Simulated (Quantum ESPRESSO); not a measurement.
# Nd L₃ ELNES/XANES of NdO (Fm-3m) from DFT

Aim: the near-edge shape at the Nd L₃ edge of NdO (Fm-3m), and what the core hole does to it.

Method: X-ray absorption near-edge structure, plane-wave PAW LDA, one-electron final states by a Lanczos continued fraction, without spin-orbit coupling, in Quantum ESPRESSO 7.5.

## Step 1: The structure

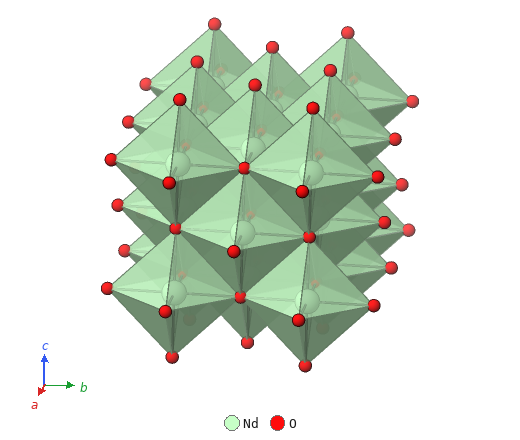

The cell as given, slightly off an axis (neodymium light green, oxygen red). 2×1×1 cells are drawn. This picture shows the conventional cell, with its axes. Some periodic images of atoms are drawn too.

## Step 2: The field without a hole

The ground state comes first: it tells whether the system has a gap, which decides how the excited electron is treated.

The PAW data sets are made with ld1.x, with reconstruction data.

Input file scf.in:

```
&control
   calculation='scf', prefix='x', pseudo_dir='../pp', outdir='tmp', tprnfor=.true.
/
&system
   ibrav=0, nat=2, ntyp=2, nbnd=13
   ecutwfc=47, ecutrho=360
   occupations='smearing', smearing='mv', degauss=0.015
/
&electrons
   conv_thr=2.0e-08, electron_maxstep=120
   mixing_beta=0.5
/
ATOMIC_SPECIES
Nd3 1.0 Nd.lda-spdn-kjpaw.UPF
O 1.0 O.lda-n-kjpaw.UPF
CELL_PARAMETERS angstrom
  0.00000000 2.52581700 2.52581700
  2.52581700 0.00000000 2.52581700
  2.52581700 2.52581700 0.00000000
ATOMIC_POSITIONS crystal
Nd3  0.00000000 0.00000000 0.00000000
O    0.50000000 0.50000000 0.50000000
K_POINTS automatic
9 9 9 0 0 0
```

Run with:

```console
> OMP_NUM_THREADS=1 mpirun --oversubscribe --bind-to none -np 4 pw.x -nk 4 -in scf.in > scf.out
```

Output:

```text
     [... banner and references ...]
using ibrav=0 with symmetry is DISCOURAGED, use correct ibrav instead

     G-vector sticks info
     --------------------

     Using Slab Decomposition

     bravais-lattice index     =            0
     lattice parameter (alat)  =       6.7502  a.u.
     unit-cell volume          =     217.4865 (a.u.)^3
     number of atoms/cell      =            2
     number of atomic types    =            2
     number of electrons       =        17.00
     number of Kohn-Sham states=           13
     kinetic-energy cutoff     =      47.0000  Ry
     charge density cutoff     =     360.0000  Ry
     scf convergence threshold =      2.0E-08
     mixing beta               =       0.5000
     number of iterations used =            8  plain     mixing
     Exchange-correlation= SLA  PZ   NOGX NOGC
                           (   1   1   0   0   0   0   0)

     celldm(1)=   6.750186  celldm(2)=   0.000000  celldm(3)=   0.000000
     celldm(4)=   0.000000  celldm(5)=   0.000000  celldm(6)=   0.000000

     crystal axes: (cart. coord. in units of alat)
               a(1) = (   0.000000   0.707107   0.707107 )
               a(2) = (   0.707107   0.000000   0.707107 )
               a(3) = (   0.707107   0.707107   0.000000 )

     reciprocal axes: (cart. coord. in units 2 pi/alat)
               b(1) = ( -0.707107  0.707107  0.707107 )
               b(2) = (  0.707107 -0.707107  0.707107 )
               b(3) = (  0.707107  0.707107 -0.707107 )

     PseudoPot. #1 for Nd:     Pseudo is Projector augmented-wave + core cor, Zval = 11.0

     ../pp/O.lda-n-kjpaw.UPF
     Pseudo is Projector augmented-wave + core cor, Zval =  6.0
     Shape of augmentation charge: PSQ
     Using radial grid of 1095 points,  4 beta functions with:
                l(1) =   0
                l(2) =   0
                l(3) =   1
                l(4) =   1
     Q(r) pseudized with 0 coefficients

     atomic species   valence    mass     pseudopotential
     Nd3              11.00     1.00000     Nd( 1.00)
     O                 6.00     1.00000     O ( 1.00)

     48 Sym. Ops., with inversion, found

   Cartesian axes

     site n.     atom                  positions (alat units)
         1        Nd3    tau(   1) = (   0.0000000   0.0000000   0.0000000  )
         2        O      tau(   2) = (   0.7071068   0.7071068   0.7071068  )

     number of k points=    35  Marzari-Vanderbilt smearing, width (Ry)=  0.0150
                       cart. coord. in units 2pi/alat
        k(    1) = (   0.0000000   0.0000000   0.0000000), wk =   0.0027435
        k(    2) = (   0.0785674   0.0785674  -0.0785674), wk =   0.0219479
        k(    3) = (   0.1571348   0.1571348  -0.1571348), wk =   0.0219479
        k(    4) = (   0.2357023   0.2357023  -0.2357023), wk =   0.0219479
        k(    5) = (   0.3142697   0.3142697  -0.3142697), wk =   0.0219479
[...]
k(   33) = (  -0.0785674  -0.5499719   0.7071068), wk =   0.0658436
        k(   34) = (  -0.0000000  -0.4714045   0.6285394), wk =   0.0658436
        k(   35) = (  -0.0785674  -0.3928371   0.7071068), wk =   0.0658436

     Dense  grid:    25101 G-vectors     FFT dimensions: (  45,  45,  45)

     Smooth grid:     9409 G-vectors     FFT dimensions: (  30,  30,  30)

     Initial potential from superposition of free atoms

     starting charge      16.9777, renormalised to      17.0000
     Starting wfcs are   17 randomized atomic wfcs
     Checking if some PAW data can be deallocated...

     per-process dynamical memory:    27.6 Mb

     Self-consistent Calculation

     iteration #  1     ecut=    47.00 Ry     beta= 0.50
     Davidson diagonalization with overlap
     ethr =  1.00E-02,  avg # of iterations =  2.0

     total energy              =    -526.29644049 Ry
     estimated scf accuracy    <       0.45969614 Ry

     iteration #  2     ecut=    47.00 Ry     beta= 0.50
[...]
ethr =  3.24E-05,  avg # of iterations =  5.3

     total energy              =    -526.50403736 Ry
     estimated scf accuracy    <       0.00994511 Ry

     iteration #  5     ecut=    47.00 Ry     beta= 0.50
     Davidson diagonalization with overlap
     ethr =  3.24E-05,  avg # of iterations =  2.1

     total energy              =    -526.50434556 Ry
     estimated scf accuracy    <       0.00094134 Ry

[...]
total energy              =    -526.50484709 Ry
[...]
iteration # 12     ecut=    47.00 Ry     beta= 0.50
     Davidson diagonalization with overlap
     ethr =  7.27E-10,  avg # of iterations =  1.0

     total energy              =    -526.50484703 Ry
     estimated scf accuracy    <       0.00000026 Ry

     iteration # 13     ecut=    47.00 Ry     beta= 0.50
     Davidson diagonalization with overlap
     ethr =  7.27E-10,  avg # of iterations =  2.1

     total energy              =    -526.50484705 Ry
     estimated scf accuracy    <       0.00000003 Ry

     iteration # 14     ecut=    47.00 Ry     beta= 0.50
     Davidson diagonalization with overlap
     ethr =  1.79E-10,  avg # of iterations =  2.6

     End of self-consistent calculation

          k = 0.0000 0.0000 0.0000 (  1243 PWs)   bands (ev):

   -23.8485  -4.6667  -4.3211  -4.3211  -4.3211  10.0660  10.0660  10.0660
    14.5290  15.1737  15.1737  15.1737  17.5153

          k = 0.0786 0.0786-0.0786 (  1209 PWs)   bands (ev):

   -23.8250  -5.3816  -4.3361  -4.3361  -3.6745   9.6654   9.8359   9.8359
    15.0871  15.1508  15.4434  15.4434  17.9488

          k = 0.1571 0.1571-0.1571 (  1197 PWs)   bands (ev):

   -23.7648  -6.1902  -4.3737  -4.3737  -3.0395   8.8649   9.3304   9.3304
    15.1403  16.1975  16.1975  16.5636  19.0288

          k = 0.2357 0.2357-0.2357 (  1176 PWs)   bands (ev):

   -23.6951  -6.8237  -4.4155  -4.4155  -2.6040   8.1388   8.8473   8.8473
    15.5432  17.2353  17.2353  18.1135  20.3622

          k = 0.3143 0.3143-0.3143 (  1182 PWs)   bands (ev):

   -23.6488  -7.1714  -4.4423  -4.4423  -2.3856   7.7244   8.5684   8.5684
    16.0205  18.0788  18.0788  19.0898  21.5873

          k = 0.1571 0.0000-0.0000 (  1199 PWs)   bands (ev):

[...]
k =-0.2357-0.3928 0.3928 (  1187 PWs)   bands (ev):

[...]
k =-0.1571-0.3143 0.3143 (  1181 PWs)   bands (ev):

[...]
k =-0.0786-0.2357 0.2357 (  1192 PWs)   bands (ev):

[...]
k =-0.0000-0.1571 0.1571 (  1183 PWs)   bands (ev):

[...]
k =-0.1571-0.4714 0.4714 (  1176 PWs)   bands (ev):

[...]
k = 0.3143 0.1571-0.0000 (  1179 PWs)   bands (ev):

[...]
k = 0.3928 0.2357-0.0786 (  1181 PWs)   bands (ev):

[...]
k = 0.4714 0.1571-0.0000 (  1185 PWs)   bands (ev):

[...]
k =-0.0786-0.5500 0.7071 (  1185 PWs)   bands (ev):

   -23.5874  -5.9727  -5.2816  -4.9661  -3.7972   9.4942   9.9206  10.0042
    12.9501  17.8406  18.4219  20.1166  20.4992

          k =-0.0000-0.4714 0.6285 (  1179 PWs)   bands (ev):

   -23.5813  -6.0450  -5.5115  -4.9633  -3.4293   8.9963   9.7805  10.0069
    13.8696  17.0699  18.2568  20.3409  20.7627

          k =-0.0786-0.3928 0.7071 (  1182 PWs)   bands (ev):

   -23.5836  -6.1944  -5.2298  -5.2055  -3.2136   8.7059   9.7887   9.9129
    14.7591  15.9493  18.3115  20.4266  21.0834

     the Fermi energy is    14.7226 ev

!    total energy              =    -526.50484704 Ry
     total all-electron energy =    -19384.360273 Ry
     estimated scf accuracy    <       0.00000001 Ry
     smearing contrib. (-TS)   =      -0.00026429 Ry
     internal energy E=F+TS    =    -526.50458275 Ry

     The total energy is F=E-TS. E is the sum of the following terms:
     one-electron contribution =      -3.61959014 Ry
     hartree contribution      =      13.97709045 Ry
     xc contribution           =     -75.81379672 Ry
     ewald contribution        =     -90.47240341 Ry
     one-center paw contrib.   =    -370.57588294 Ry

     convergence has been achieved in  14 iterations

     Forces acting on atoms (cartesian axes, Ry/au):

     atom    1 type  1   force =     0.00000000    0.00000000   -0.00000000
     atom    2 type  2   force =     0.00000000   -0.00000000   -0.00000000

     Total force =     0.000000     Total SCF correction =     0.000000

     XML data file, charge density, pseudopotentials, collected wavefunctions

=------------------------------------------------------------------------------=
   JOB DONE.
=------------------------------------------------------------------------------=
```

Run time: 4.5 s. Hardware: 4 MPI ranks of Arm Neoverse V2, shared host; peak memory 0.08 GiB.

Absorbing atoms carry a label of their own (element plus a letter or digit), as the spectrum program needs them as separate species.

The mesh shows no gap, so the system is treated as a metal and the core electron is put at the Fermi level (neutral cell).

## Step 3: Spectrum without a core hole, Nd atom 1

This cheap baseline ignores the attraction of the hole: it shows the absorber's empty states as they are in the ground state.

The absorber has 6 O at 2.53 Å (octahedral, site symmetry m-3m).

Input file xspectra.in:

```
&input_xspectra
   calculation='xanes_dipole', edge='L3'
   prefix='x', outdir='tmp', xiabs=1, xe0=14.7226
   xonly_plot=.false., x_save_file='xanes.sav'
   xniter=3000, xcheck_conv=20, xerror=0.005
   xcoordcrys=.false., xepsilon(1)=1, xepsilon(2)=0, xepsilon(3)=0
/
&plot
   xnepoint=501, xemin=-10, xemax=70, terminator=.true., cut_occ_states=.true.
   xgamma=0.4
/
&pseudos
   filecore='../Nd.wfc'
/
&cut_occ
   cut_desmooth=0.1, cut_stepl=0.05, cut_stepu=0.05, cut_ierror=1e-5
/
8 8 8 0 0 0
```

Run with:

```console
> OMP_NUM_THREADS=1 mpirun --oversubscribe --bind-to none -np 4 xspectra.x -nk 4 -in xspectra.in > xspectra.out
```

Output:

```text
     [... banner and references ...]
Reading input_file

     calculation: xanes_dipole

     xepsilon  [cartesian coordinates]:   1.000000   0.000000   0.000000

     xonly_plot: FALSE
        => complete calculation: Lanczos + spectrum plot

     filecore (core-wavefunction file): ../Nd.wfc

     main plot parameters:
        cut_occ_states: TRUE
        gamma_mode:  constant
        -> using xgamma [eV]:  0.40
        xemin [eV]: -10.00
        xemax [eV]:  70.00
        xnepoint:  501
        xe0 [eV]:  14.722600 (energy zero read in input file)

[...]
Results of STEP 1 successfully written in x_save_file
     x_save_file name:
     ->  xanes.sav
     x_save_file version:  2

     ... End STEP 1 ...

     ... Begin STEP 2 ...

     The spectrum is calculated using the following parameters:
        xe0 [eV]:   14.7226
        the occupied states are elimintate from the spectrum
        xemin [eV]: -10.00
        xemax [eV]:  70.00
        xnepoint:  501
        constant broadening parameter [eV]:    0.400
        Core level energy [eV]:  -6208.
         (from electron binding energy of neutral atoms in X-ray data booklet)

     Cross-section successfully written in xanes.dat

     ... End STEP 2 ...

                                END JOB XSpectra
```

Elapsed: 69 s, on 4 MPI ranks; peak memory 0.1 GiB; 4.6 min of CPU time.

The core hole lives too briefly for so narrow a line (tabulated full width 3.6 eV). The run keeps xgamma small, and the tables are broadened afterwards: Lorentzian half width 1.82 eV (not a setting of the program: the run's 0.4 eV curve was folded afterwards with a further Lorentzian).

The Nd L₃ spectrum, Nd atom 1, no core hole (energy from the energy zero of the input (xe0, at the border of filled and empty states); intensity scaled to a mean of 1 over the first 20 eV; folded afterwards to Lorentzian half width 1.82 eV; the points at xe0, where the cut of filled states can leave a spike, are interpolated):

```
E (eV)  intensity
  -2.0       0.31
  -0.5       0.55
   1.0       0.95
   2.5       1.40
   4.0       1.74
   5.5       1.69
   7.0       1.34
   8.5       0.95
  10.0       0.79
  11.5       0.76
  13.0       0.72
  14.5       0.67
  16.0       0.72
  17.5       0.71
  19.0       0.68
  20.5       0.72
  22.0       0.70
  23.5       0.65
  25.0       0.65
  26.5       0.69
  28.0       0.74
  29.5       0.86
  31.0       0.96
```

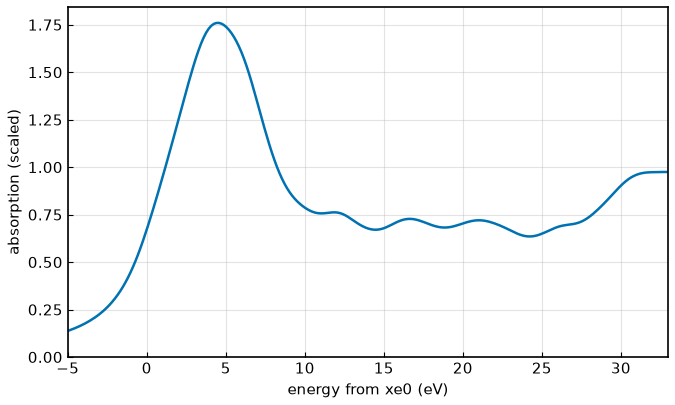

The Nd L₃ edge, Nd atom 1, no core hole: main maxima at 4.6, 16.7 and 21.0 eV.

Main maxima below 30 eV (height): 4.6 eV (1.76), 16.7 eV (0.73) and 21.0 eV (0.72). At an L edge the dipole rule selects empty d (and weakly s) states on the absorber, and the strong line at the onset measures the empty part of its d band.

## Step 4: Supercell without a hole, the energy reference

The photon energy needs a difference of total energies, so the cell and mesh of the coming hole run are first run without a hole.

Input file scf.in:

```
&control
   calculation='scf', prefix='x', pseudo_dir='../pp', outdir='tmp', tprnfor=.true.
/
&system
   ibrav=0, nat=12, ntyp=2, nbnd=63
   ecutwfc=47, ecutrho=360
   occupations='smearing', smearing='mv', degauss=0.015
/
&electrons
   conv_thr=1.2e-07, electron_maxstep=120
   mixing_beta=0.5
/
ATOMIC_SPECIES
Nd 1.0 Nd.lda-spdn-kjpaw.UPF
O 1.0 O.lda-n-kjpaw.UPF
CELL_PARAMETERS angstrom
  2.52581700 5.05163400 2.52581700
  5.05163400 -2.52581700 -2.52581700
  -2.52581700 5.05163400 -2.52581700
ATOMIC_POSITIONS crystal
Nd   0.00000000 0.00000000 0.00000000
Nd   0.50000000 0.33333333 0.16666667
Nd   0.00000000 0.66666667 0.33333333
Nd   0.00000000 0.33333333 0.66666667
Nd   0.50000000 0.66666667 0.83333333
Nd   0.50000000 0.00000000 0.50000000
O    0.75000000 0.00000000 0.75000000
O    0.25000000 0.33333333 0.91666667
O    0.75000000 0.66666667 0.08333333
O    0.75000000 0.33333333 0.41666667
O    0.25000000 0.66666667 0.58333333
O    0.25000000 0.00000000 0.25000000
K_POINTS automatic
5 5 5 0 0 0
```

Run with:

```console
> OMP_NUM_THREADS=1 mpirun --oversubscribe --bind-to none -np 4 pw.x -nk 4 -in scf.in > scf.out
```

Output:

```text
     [... banner and references ...]
[banner, memory and clock lines left out]
Found identity + (  0.5000  0.3333  0.1667) symmetry
     This is a supercell, fractional translations are disabled
     using ibrav=0 with symmetry is DISCOURAGED, use correct ibrav instead

     G-vector sticks info

     bravais-lattice index     =            0
     lattice parameter (alat)  =      11.6917  a.u.
     unit-cell volume          =    1304.9188 (a.u.)^3
[...]
atom    3 type  1   force =     0.00000531   -0.00000000   -0.00000531
[...]
atom   11 type  2   force =    -0.00000292    0.00000168    0.00000177
     atom   12 type  2   force =    -0.00000014   -0.00000249   -0.00000014

     Total force =     0.000016     Total SCF correction =     0.000161
     SCF correction compared to forces is large: reduce conv_thr to get better values

     XML data file, charge density, pseudopotentials, collected wavefunctions
[key lines of the parts left out:]
!    total energy              =   -3159.02774153 Ry
the Fermi energy is    14.6514 ev
convergence has been achieved in  13 iterations
```

Wall time 2.6 min (4 MPI ranks); peak memory 0.34 GiB.

Reference energy: -1582425.925 eV with the cores included.

## Step 5: The atom with a core hole

The final state has one core electron fewer, so a PAW data set is made for an atom with that hole.

Input file Nd.lda-spdn-kjpaw-2pch.ld1.in:

```
&input
   title='Nd', zed=60., rel=1, iswitch=3, dft='PZ',
   config='1s2 2s2 2p5 3s2 3p6 3d10 4s2 4p6 4d10 5s2 5p6 4f3.0 5d2 6s1.5 6p0.5'
/
&inputp
   file_pseudopw='Nd.lda-spdn-kjpaw-2pch.UPF', author='',
   lpaw=.true.,
   pseudotype=3,
   lloc=-1,
   rcloc=2.0,
   which_augfun='PSQ',
   rmatch_augfun_nc=.true.,
   nlcc=.true.,
   new_core_ps=.true.,
   rcore=1.1,
   tm=.true.,
   zval=12,
   lgipaw_reconstruction=.true., use_paw_as_gipaw=.true.
/
6
5S  1  0  2.00  0.00  1.40  1.70  0.0
6S  2  0  1.50  0.00  1.40  1.70  0.0
5P  2  1  6.00  0.00  1.40  1.90  0.0
6P  3  1  0.50  0.00  1.40  1.90  0.0
5D  3  2  2.00  0.00  1.40  1.80  0.0
5D  3  2  0.00  2.00  1.40  1.80  0.0
```

Run with:

```console
> ld1.x < Nd.lda-spdn-kjpaw-2pch.ld1.in > Nd.lda-spdn-kjpaw-2pch.ld1.out
```

Output:

```text
     [... banner and references ...]
PAW data will be used for GIPAW calculation
     --------------------------- All-electron run ----------------------------

     Nd
     scalar relativistic calculation

     atomic number is 60.00
     dft =PZ   lsd =0 sic =0 latt =0  beta=0.20 tr2=1.0E-14
     Exchange-correlation= PZ
                           (   1   1   0   0   0   0   0)
     mesh =1257 r(mesh) = 100.04854 a.u. xmin = -7.00 dx = 0.01250
     1 Ry =  13.60569312 eV, c = 137.03599908

     n l     nl                  e(Ry)          e(Ha)          e(eV)
     1 0     1S 1( 2.00)     -3206.2704     -1603.1352    -43623.5310
     2 0     2S 1( 2.00)      -527.3946      -263.6973     -7175.5686
     2 1     2P 1( 5.00)      -474.1439      -237.0719     -6451.0560
[...]
3 2     3D 1(10.00)       -75.9081       -37.9540     -1032.7820
[...]
4 2     4D 1(10.00)       -10.1592        -5.0796      -138.2227
[...]
final scf error:  8.3E-15 reached in  38 iterations

     Etot =  -18767.017874 Ry,   -9383.508937 Ha, -255338.286029 eV

     Ekin =   19982.276368 Ry,    9991.138184 Ha,  271872.720156 eV
     Encl =  -45525.518040 Ry,  -22762.759020 Ha, -619406.227716 eV
     Eh   =    7192.431345 Ry,    3596.215672 Ha,   97858.013688 eV
     Exc  =    -416.207547 Ry,    -208.103773 Ha,   -5662.792157 eV

     normalization and overlap integrals

     s(1S/1S) =  1.000000  <r> =   0.0236  <r2> =    0.0008  r(max) =   0.0151
     s(1S/2S) = -0.019913
     s(1S/3S) = -0.008614
     s(1S/4S) = -0.004147
[...]
s(2S/2S) =  1.000000  <r> =   0.1005  <r2> =    0.0119  r(max) =   0.0857
[...]
normalization and overlap integrals

[...]
s(3D/3D) =  1.000000  <r> =   0.2367  <r2> =    0.0659  r(max) =   0.1931
     s(3D/4D) = -0.001089
     s(3D/5D) = -0.000275
[...]
s(4S/6S) = -0.000154
[...]
s(4P/6P) = -0.000098
     s(4D/4D) =  1.000000  <r> =   0.6801  <r2> =    0.5358  r(max) =   0.6024
     s(4D/5D) = -0.000200
     s(5S/5S) =  1.000000  <r> =   1.4018  <r2> =    2.2079  r(max) =   1.2753
     s(5S/6S) = -0.000085
     s(5P/5P) =  1.000000  <r> =   1.6134  <r2> =    2.9504  r(max) =   1.4271
     s(5P/6P) = -0.000050
     s(4F/4F) =  1.000000  <r> =   0.8809  <r2> =    0.9850  r(max) =   0.6100
     s(5D/5D) =  1.000000  <r> =   2.5336  <r2> =    7.6931  r(max) =   1.9264
     s(6S/6S) =  1.000000  <r> =   3.9551  <r2> =   17.7392  r(max) =   3.3809
     s(6P/6P) =  1.000000  <r> =   5.4011  <r2> =   33.4915  r(max) =   4.4511

     ------------------------ End of All-electron run ------------------------

     ---------------------- Testing the pseudopotential ----------------------

     Nd
     scalar relativistic calculation

     atomic number is 60.00   valence charge is 12.00
     dft = SLA  PZ   NOGX NOGC   lsd =0 sic =0 latt =0  beta=0.20 tr2=1.0E-14
     mesh =1257 r(mesh) = 100.04854 xmin = -7.00 dx = 0.01250

     n l     nl             e AE (Ry)        e PS (Ry)    De AE-PS (Ry)
[...]
3 1     6P   1( 0.50)       -0.13042       -0.13042       -0.00000
     3 2     5D   1( 2.00)       -0.34301       -0.34300       -0.00002

     eps = 8.2E-17  iter =  6

     Etot =  -18767.017874 Ry,   -9383.508937 Ha, -255338.286029 eV
     Etotps =  -483.446805 Ry,    -241.723402 Ha,   -6577.628870 eV

     Ekin =     143.408474 Ry,      71.704237 Ha,    1951.171693 eV
     Encl =    -274.255085 Ry,    -137.127543 Ha,   -3731.430528 eV
     Ehrt =      63.607555 Ry,      31.803778 Ha,     865.424880 eV
     Ecxc =    -416.207749 Ry,    -208.103875 Ha,   -5662.794915 eV
     (Ecc =     -53.023801 Ry,     -26.511901 Ha,    -721.425567 eV)

     ---------------------- End of pseudopotential test ----------------------
```

Elapsed: 0.86 s, on 1 MPI rank; peak memory 0.13 GiB.

(Continued in part 2 of 4.)

[Banner, clock and machine lines of the logs are left out without a mark of their own.]

[Logs are printed without paths, hosts, clocks, repeated set-up lines and the standing remarks that a program may print on its own settings, such as how far it seeks lower states.]

[Hosts, paths, dates, database ids (printed as entryN), source tags and the programs' standing remarks are cut or masked in the printed files.]

[Lists of maxima count a maximum above −3 eV only where it reaches 4 % of the highest in the window and stands out from its surroundings by 2 % of it (1.5 % where it reaches 55 %); shoulders and weaker maxima are passed over, and of the rest the first, up to two pre-edge ones and the few strongest are named.]
